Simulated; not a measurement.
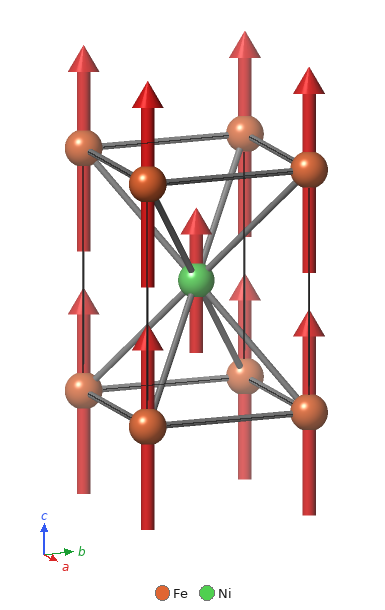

An orthographic ball-and-stick view of the structure, slightly off an axis. Lines trace the edges of the simulation cell. Arrows are the site magnetic moments above 0.25 μB; longer means larger, and red and blue are up and down (without spin-orbit coupling the axis itself is arbitrary).

This is the state reached for FeNi. The calculation used DFT PBEsol, scalar-relativistic, plane waves, PAW, with plane-wave cutoff 420 eV, k-grid 16×16×12, Gaussian smearing of 0.2 eV, collinear spins.

> Describe the spin arrangement.

Ferromagnetic (within this cell). Site moments: 1 Fe +2.5 μB and 1 Ni +0.7 μB. The net spin moment of the whole cell is 3.1 μB.

Origin of the cell: a structure as deposited in the Crystallography Open Database. It was relaxed with DFT PBEsol, scalar-relativistic, plane waves, PAW under a constraint or pressure on the cell, so some stress remains.

The PBEsol cell relaxation behind this (2 atoms in its input) took 2.4 min (wall time) on one thread of Arm Neoverse V2, with a peak memory of 0.54 GiB. The host was shared with other jobs. The program was a development build.
